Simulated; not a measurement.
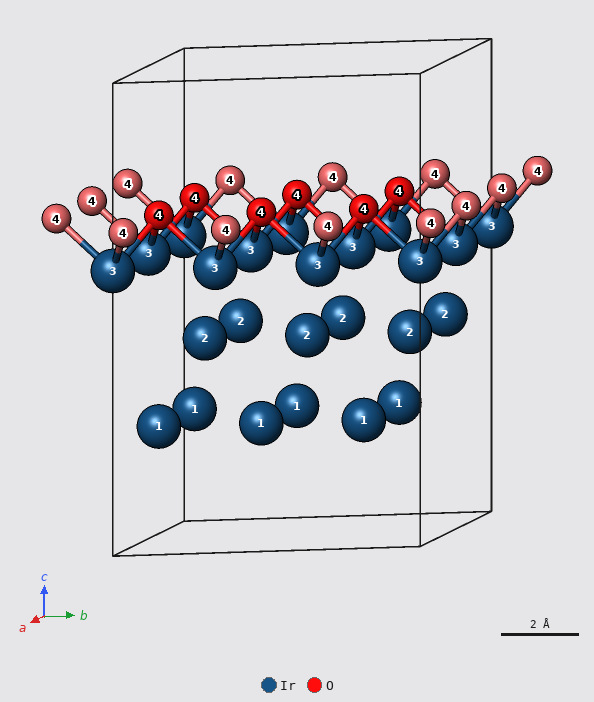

*The input geometry (ball-and-stick view of the 2 × 3 repeat of the cell, with the vacuum cut short, seen slightly off an axis; neighbours outside the cell are drawn fainter; atoms are numbered from 1 in the order of the input). An atom can appear more than once, as a periodic image.*

## Single-point calculation, with input and output: Ir$_{3}$O

The run: single-point calculation of Ir$_{3}$O (slab, 4 atoms in the cell). Method and program: DFT, PBE, plane waves, PAW, PAW set soft_1, no spin polarisation.

The structure derives from an entry of the Crystallography Open Database. Figures and captions count atoms from 1; the log counts them from 0 in places.

Input
```yaml
crystal:
  lattice:
    - [2.7367600872, 0.0, 0.0]
    - [-1.3683800436, 2.3701037596, 0.0]
    - [0.0, 0.0, 19.842580073]
  atoms:
    - { symbol: Ir, position: [0.6666666667, 0.3333333333, 0.2015866881] }
    - { symbol: Ir, position: [0.3333333333, 0.6666666667, 0.3110139949] }
    - { symbol: Ir, position: [0.0, 0.0, 0.4204382718] }
    - { symbol: O, position: [0.6666666667, 0.3333333333, 0.4860645936] }
basis:
  ecutwfc: "400 eV"
kpoints:
  mp_grid: { grid: [12, 12, 1] }
hamiltonian:
  xc: pbe
  pseudopotentials: { kind: paw, paw: { folder: soft_1 } }
scf:
  occupations: { method: gaussian, width: 0.1 }
output:
  forces: true
  eigenvalues: true
efield:
  axis: 3
  dipole_correction: true
  ramp_width: 0.04
```

Launch command:
```bash
dft run input.yaml --threads 1 --pin off --max-ram 3072MiB --backend cpu --events-out ev --progress --plain --runs-dir out
```

What the program printed
```
Warning: basis.ecutwfc = 400 eV is below the records' recommended 420 eV, and the density's cutoff is lower with it unless basis.ecutrho_ratio is high enough to keep the records' density cutoff: compare with a run at a higher cutoff
Engine: dft, aarch64-unknown-linux-gnu
Pseudopotentials: kind: paw
Pseudopotential: Ir, paw, valence charge 17, recommended cutoff 420 eV (normal), [file]
Pseudopotential: O, paw, valence charge 6, recommended cutoff 420 eV (normal), [file]
Functional definition: PBE
  parameter kappa = 0.804
  parameter beta = 0.06672455060314922
  exchange = pbe_x(kappa = kappa, mu = beta*pi^2/3)
  correlation = pbe_c(beta = beta)
Crystal: 4 atoms, lattice volume = 128.707 Å³
Basis set: ecut = 400 eV, 2375 PW (Γ), exchange–correlation on 36×36×270 points (8 copies of the dense FFT grid, shifted against one another)
Bands: 35, of which v1, the nominal top of the filled ones, is band 29 counted from 1 (28 counted from 0)
Symmetry: 6 space group operations
Space group: P3m1 (ITA 156), of the structure as read, at distance tolerance 5.0e-5 Å
k-points: 19 of 144 (time reversal used)
Non-local potential: Ir, projectors of the file, l = 0: 3, l = 1: 2, l = 2: 2, l = 3: 1
Non-local potential: O, projectors of the file, l = 0: 2, l = 1: 2, l = 2: 1
PAW form: soft (Blöchl's): semilocal exchange-correlation on the pseudo side does not see the compensation charge
PAW one-centre angular grid: Ir, 590 points (default); XC on 64 Gauss nodes
PAW one-centre angular grid: O, 110 points (default); XC on 64 Gauss nodes
Initial density: superposition of atomic densities (neutral atoms: chi_scale 0, normalization atom)
Initial wavefunctions: pseudopotential atomic-orbital guess
Functional: x = pbe(κ = 0.804, μ = 0.2195149727645171), c = pbe(β = 0.06672455060314922)
SCF iter   1: F=—  HF=-36375.755545 eV  |F-HF|=—  |Δ(HF+E_count)|=         —  Δρ=7.00e-2  dr2=1.27e1  ethr=3.10e-3  p=-0.000 e·Å  D=-5.11e-6 V/Å  ΔV_dip=0.00 eV  dr2_dipole=7.04e-1  V_vac-E_F(+/−)=6.49/6.49 eV  ⟨swp⟩=8.7  Hψ=3277  notcnv=0
efield: sawtooth ramp at fractional position 0.8238 (placed from the atoms, in the widest stretch of the axis that holds none; the zero of the levels goes with the place), width 0.0400; the density the first Hamiltonian is built on has a dipole p = -0.000 e·Å; the dipole correction subtracts the counter field D = -5.11e-6 V/Å, which shifts the + side's vacuum level by +0.00 eV against the − side's; the planar-averaged density in the ramp window peaks in size at 2.5e-5 e/Å³
preconditioner: auto → LDOS  [metal: Δε(μ)=0.048 eV  Ē_g=8.381 eV  σ=0.100 eV  W_gap=0.27  n_scr=14 (ndim 8)  ℏωp=18.8 eV  f_vac=0.560  D(μ)=4.69/eV (n_scr^D=16)  β→1.0]
SCF iter   2: F=—  HF=-36375.046130 eV  |F-HF|=—  |Δ(HF+E_count)|=   7.09e-1  Δρ=3.13e-2  dr2=3.01e0  ethr=3.10e-3  p=-0.020 e·Å  D=-2.79e-2 V/Å  ΔV_dip=0.55 eV  dr2_dipole=3.06e-1  V_vac-E_F(+/−)=5.93/5.38 eV  ⟨swp⟩=3.0  Hψ=1739  notcnv=0  defer=21
SCF iter   3: F=—  HF=-36374.582543 eV  |F-HF|=—  |Δ(HF+E_count)|=   4.64e-1  Δρ=1.78e-2  dr2=6.03e-1  ethr=3.10e-3  p=-0.018 e·Å  D=-2.50e-2 V/Å  ΔV_dip=0.50 eV  dr2_dipole=2.01e-3  V_vac-E_F(+/−)=6.33/5.83 eV  ⟨swp⟩=3.2  Hψ=1530  notcnv=0  defer=21
SCF iter   4: F=—  HF=-36374.472900 eV  |F-HF|=—  |Δ(HF+E_count)|=   1.10e-1  Δρ=4.45e-3  dr2=3.95e-2  ethr=1.06e-3  p=-0.034 e·Å  D=-4.72e-2 V/Å  ΔV_dip=0.94 eV  dr2_dipole=1.15e-4  V_vac-E_F(+/−)=6.50/5.56 eV  ⟨swp⟩=2.5  Hψ=1174  notcnv=0  defer=18
SCF iter   5: F=—  HF=-36374.468036 eV  |F-HF|=—  |Δ(HF+E_count)|=   4.86e-3  Δρ=9.27e-4  dr2=1.00e-2  ethr=6.94e-5  p=-0.035 e·Å  D=-4.86e-2 V/Å  ΔV_dip=0.96 eV  dr2_dipole=4.34e-3  V_vac-E_F(+/−)=6.52/5.56 eV  ⟨swp⟩=2.1  Hψ=1027  notcnv=0  defer=18
SCF iter   6: F=—  HF=-36374.468175 eV  |F-HF|=—  |Δ(HF+E_count)|=   1.39e-4  Δρ=5.08e-4  dr2=3.27e-3  ethr=1.76e-5  p=-0.035 e·Å  D=-4.93e-2 V/Å  ΔV_dip=0.98 eV  dr2_dipole=1.40e-3  V_vac-E_F(+/−)=6.52/5.55 eV  ⟨swp⟩=1.1  Hψ=665  notcnv=0  defer=18
SCF iter   7: F=—  HF=-36374.468161 eV  |F-HF|=—  |Δ(HF+E_count)|=   1.41e-5  Δρ=1.40e-4  dr2=1.67e-4  ethr=5.73e-6  p=-0.036 e·Å  D=-5.02e-2 V/Å  ΔV_dip=1.00 eV  dr2_dipole=6.59e-5  V_vac-E_F(+/−)=6.53/5.54 eV  ⟨swp⟩=1.3  Hψ=667  notcnv=0  defer=18
SCF iter   8: F=—  HF=-36374.468189 eV  |F-HF|=—  |Δ(HF+E_count)|=   2.76e-5  Δρ=9.68e-5  dr2=1.42e-5  ethr=2.92e-7  p=-0.036 e·Å  D=-5.04e-2 V/Å  ΔV_dip=1.00 eV  dr2_dipole=1.43e-7  V_vac-E_F(+/−)=6.54/5.54 eV  ⟨swp⟩=2.2  Hψ=1031  notcnv=0  defer=18
SCF iter   9: F=—  HF=-36374.468206 eV  |F-HF|=—  |Δ(HF+E_count)|=   1.69e-5  Δρ=6.45e-5  dr2=7.58e-6  ethr=2.48e-8  p=-0.036 e·Å  D=-5.03e-2 V/Å  ΔV_dip=1.00 eV  dr2_dipole=1.04e-6  V_vac-E_F(+/−)=6.54/5.54 eV  ⟨swp⟩=3.1  Hψ=1437  notcnv=0  defer=18
SCF iter  10: F=—  HF=-36374.468204 eV  |F-HF|=—  |Δ(HF+E_count)|=   1.28e-6  Δρ=2.92e-5  dr2=1.61e-6  ethr=1.33e-8  p=-0.036 e·Å  D=-5.04e-2 V/Å  ΔV_dip=1.00 eV  dr2_dipole=2.13e-7  V_vac-E_F(+/−)=6.54/5.54 eV  ⟨swp⟩=2.4  Hψ=918  notcnv=0  defer=18
SCF iter  11: F=—  HF=-36374.468204 eV  |F-HF|=—  |Δ(HF+E_count)|=   2.61e-7  Δρ=6.75e-6  dr2=1.07e-7  ethr=1.75e-10  p=-0.036 e·Å  D=-5.04e-2 V/Å  ΔV_dip=1.00 eV  dr2_dipole=2.29e-8  V_vac-E_F(+/−)=6.54/5.54 eV  ⟨swp⟩=11.1  Hψ=3946  notcnv=0
SCF iter  12: F=-36374.468204 eV  HF=-36374.468204 eV  |F-HF|=1.55e-9  |Δ(HF+E_count)|=   5.48e-8  Δρ=1.15e-6  dr2=5.83e-9  ethr=1.75e-10  p=-0.036 e·Å  D=-5.04e-2 V/Å  ΔV_dip=1.00 eV  dr2_dipole=1.53e-9  V_vac-E_F(+/−)=6.54/5.54 eV  ⟨swp⟩=6.5  Hψ=2625  notcnv=0
SCF 1 converged in 12 iterations: F = -36374.468204 eV  dr2 = 5.83e-9
  greatest PAW one-centre occupation: 1.000 electrons in one spin orbital (limit 2), on the Ir atom at site 1 (counted from 0), in its partial waves of l = 0
```

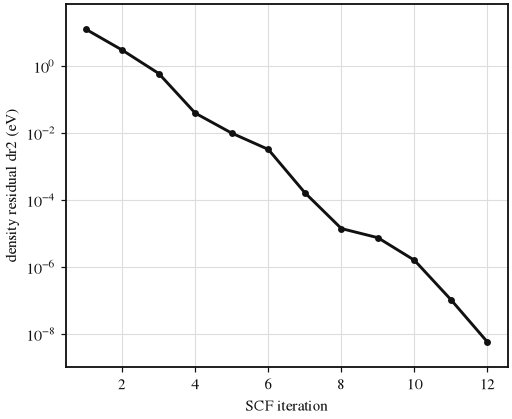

*Convergence of the self-consistent field: density residual dr2 against the SCF iteration.*

The residual falls at every step.

```
SCF converged after 12 iterations
Free energy (F): -36374.468204 eV
Harris-Foulkes:  -36374.468204 eV  (|F-HF|=1.55e-9)
Internal energy: -36374.444399 eV  (E = F + TS)
E sigma→0 (E₀):  -36374.456301 eV
Entropy (-TS):   -0.023806 eV (-5.951 meV/atom)
Fermi energy:    5.239928 eV
Dipole field:    D = -0.050453 V/Å  (p = -0.035886 e·Å, saw-weighted, corrected)
Work function:   Φ+ = 6.5391 eV   Φ− = 5.5381 eV
Levels:          The Fermi level and band energies are counted from a zero that moves with the ramp; work functions are not
--- Per-component energies (eV) ---
  E_band       = -1323.973829
  E_kinetic    = 1785.373939
  E_local      = -66206.673787  (includes V_loc(G=0)·N_el)
  E_nonlocal   = 622.643142
  E_hartree    = 32108.793634
  E_xc         = -760.300355
  E_vxc        = -858.672265  (∫ρ·V_xc dr)
  E_paw        = -27957.139774  (= ΣΔE_a)
  E_vpaw       = -883.413455  (= ΣTr[D̂ρ^β])
  E_aug_tail   = 0.002110  (compensation charges beyond the density's cutoff)
  E_efield     = 0.000905  (sawtooth field / dipole correction)
  E_vefield    = -0.819117  (∫n·V_field dr)
  E_ewald      = 24032.855786
  E_smearing   = -0.023806  (= −TS)
  E_closure    = 0.000000  (closes the sum)
  Σ components = -36374.468204   (vs F -36374.468204, Δ=0.00e0)
--- Forces (eV/Å), atoms counted from 1 ---
  atom   1  Ir     0.00000000    -0.00000000    -0.41505154
  atom   2  Ir     0.00000000    -0.00000000    -0.37707504
  atom   3  Ir     0.00000000    -0.00000000     0.81346361
  atom   4  O      0.00000000     0.00000000    -0.02135182
  max |Σ_I F_I| component: 1.48e-5 eV/Å
--- Band table (eV; the first three rows and the last of 19) ---
  k-point 0: bands = ["-88.4617", "-87.6404", "-87.1293", "-45.4305", "-44.9750", "-44.9750", "-44.5265", "-44.1732", "-44.1732", "-43.7767", "-43.6984", "-43.6984", "-15.1412", "-4.8952", "-3.5976", "-2.5160", "-0.6842", "-0.6842", "0.8259", "1.3746", "1.3746", "1.8301", "2.1736", "2.1736", "2.6605", "2.8197", "2.8197", "3.9964", "3.9964", "4.9517", "5.1928", "5.1928", "6.2819", "6.2819", "10.3860"]
  k-point 1: bands = ["-88.4590", "-87.6378", "-87.1267", "-45.4225", "-45.0168", "-44.9845", "-44.5205", "-44.2122", "-44.1825", "-43.7742", "-43.7340", "-43.7073", "-15.0795", "-4.6629", "-3.3685", "-2.2623", "-0.9999", "-0.5834", "0.7900", "1.1197", "1.5390", "1.6830", "2.0858", "2.3053", "2.6733", "2.7801", "2.7949", "3.9459", "4.0490", "4.2860", "5.2188", "5.6929", "6.3311", "6.7489", "10.6337"]
  k-point 2: bands = ["-88.4516", "-87.6306", "-87.1197", "-45.4010", "-45.1284", "-45.0104", "-44.5070", "-44.3152", "-44.2078", "-43.8342", "-43.7645", "-43.7313", "-14.9143", "-4.0491", "-2.7807", "-1.6352", "-1.5016", "-0.3755", "0.3002", "0.6673", "1.5413", "1.7525", "1.9189", "2.5034", "2.5745", "2.6768", "3.1004", "3.4264", "4.1601", "4.4642", "5.2938", "5.9950", "6.4581", "7.9355", "11.1825"]
  k-point 18: bands = ["-88.4164", "-87.5960", "-87.0861", "-45.3928", "-45.3846", "-45.3016", "-44.5765", "-44.5500", "-44.4535", "-44.0754", "-44.0431", "-43.7414", "-14.1627", "-2.6013", "-1.4735", "-0.9940", "-0.7674", "-0.5469", "-0.2691", "0.2887", "0.7879", "1.0726", "2.2923", "2.3227", "3.3938", "4.0023", "4.2493", "4.8525", "5.2738", "5.9612", "6.9466", "11.1991", "11.2143", "11.3146", "13.6876"]
```

Results in brief

```csv
quantity,value
outcome,converged
electrons treated,57
free energy,−36374.4682 eV
Fermi energy,5.240 eV
gap on the k-point mesh,none (metallic)
largest force (length of the vector),0.813 eV/Å
hardware,"1 thread of Arm Neoverse V1, 24 GiB of memory available, shared host"
wall time,11 s
peak memory,0.33 GiB
```

Remarks

Settings noted for this run: basis.ecutwfc set to 400 eV (from 420). These settings are looser than, or depart from, a standard set-up, so the numbers are not reference values for this system. Warnings of the run: the cutoff is below the recommended one. Spin–orbit coupling is left out, which matters for Ir. The cell holds an odd number of electrons but the run has no spin polarisation.
